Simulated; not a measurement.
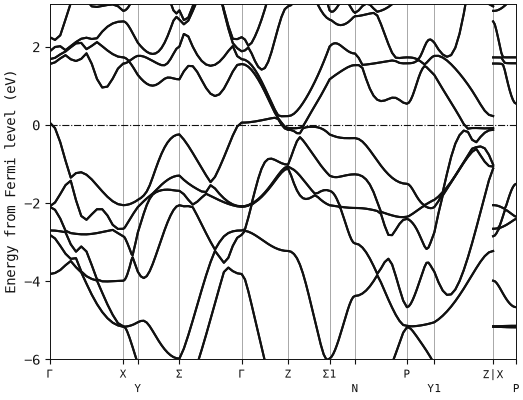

Band structure. Energies are counted from the Fermi level.

### Which Bravais lattice do the labels of the path belong to?

A body-centred tetragonal lattice: the path Γ–X–Y–Σ–Γ–Z–Σ1–N–P–Y1–Z|X–P runs through the special points of its Brillouin zone.

This input was run:

```yaml
crystal:
  lattice:
    - [-1.9169829227, 1.9169829227, 4.2924503537]
    - [1.9169829227, -1.9169829227, 4.2924503537]
    - [1.9169829227, 1.9169829227, -4.2924503537]
  atoms:
    - { symbol: Nb, position: [0.0, 0.0, 0.0] }
    - { symbol: Al, position: [0.25, 0.75, 0.5] }
    - { symbol: Al, position: [0.75, 0.25, 0.5] }
    - { symbol: Al, position: [0.5, 0.5, 0.0] }
hamiltonian:
  xc: pbesol
  pseudopotentials: { kind: paw_fr }
magnetization:
  noncollinear: true
  spin_orbit: true
kpoints:
  mp_grid: { grid: [10, 10, 10] }
  band_path:
    path:
      - [[0.0, 0.0, 0.0], [0.0, 0.0, 0.5], [-0.0997231368, 0.0997231368, 0.5], [-0.2998615684, 0.2998615684, 0.2998615684], [0.0, 0.0, 0.0], [0.5, 0.5, -0.5], [0.2998615684, 0.7001384316, -0.2998615684], [0.0, 0.5, 0.0], [0.25, 0.25, 0.25], [0.5, 0.5, -0.0997231368], [0.5, 0.5, -0.5]]
      - [[0.0, 0.0, 0.5], [0.25, 0.25, 0.25]]
    npoints: 14
scf:
  occupations: { method: fermi_dirac, width: 0.05 }
  n_extra_bands: 10
output:
  forces: true
  stress: true
  eigenvalues: true
  fatbands: false
```

System: NbAl3, space group I4/mmm, 4 atoms in the primitive cell.

Level of theory: PBEsol, built-in PAW, spin-orbit coupling, no magnetisation, 10×10×10 k mesh, 420 eV cutoff, Fermi-Dirac smearing of 0.05 eV.

### Does this material conduct, going by its bands?

A metal: bands cross the Fermi level along this path.

### Which levels at X lie nearest to the Fermi level?

At X the nearest levels lie 2.05 eV below and 1.57 eV above the Fermi level.

### By band count a gap could open at this filling. What closes it?

The last band that the electron count would fill rises to 0.18 eV above the Fermi level between Γ and Z, leaving holes there, and the next band dips to 0.09 eV below it between Y1 and Z, holding electrons: an overlap of 0.28 eV.

The PAW data sets were made with another functional. The cell comes from a database of computed structures, and whether it is the stable form of this composition wasn't checked. In reduced coordinates of the cell that was run, X is (0, 0, 0.5), Y is (−0.1, 0.1, 0.5), Σ is (−0.3, 0.3, 0.3), Z is (0.5, 0.5, −0.5), Σ1 is (0.3, 0.7, −0.3), N is (0, 0.5, 0), P is (0.25, 0.25, 0.25) and Y1 is (0.5, 0.5, −0.1).

Time and hardware: the PBEsol band structure with spin-orbit coupling behind this (4 atoms in its input) took 39 s (wall time) on 2 threads of Intel Xeon Platinum 8488C (Sapphire Rapids), with a peak memory of 0.7 GiB. Command: `dft run input.yaml --threads 2 --pin off --max-ram 5632MiB --backend cpu --events-out ev --progress --plain --runs-dir out`. The host was shared, so the time is rough. The program was a development build.
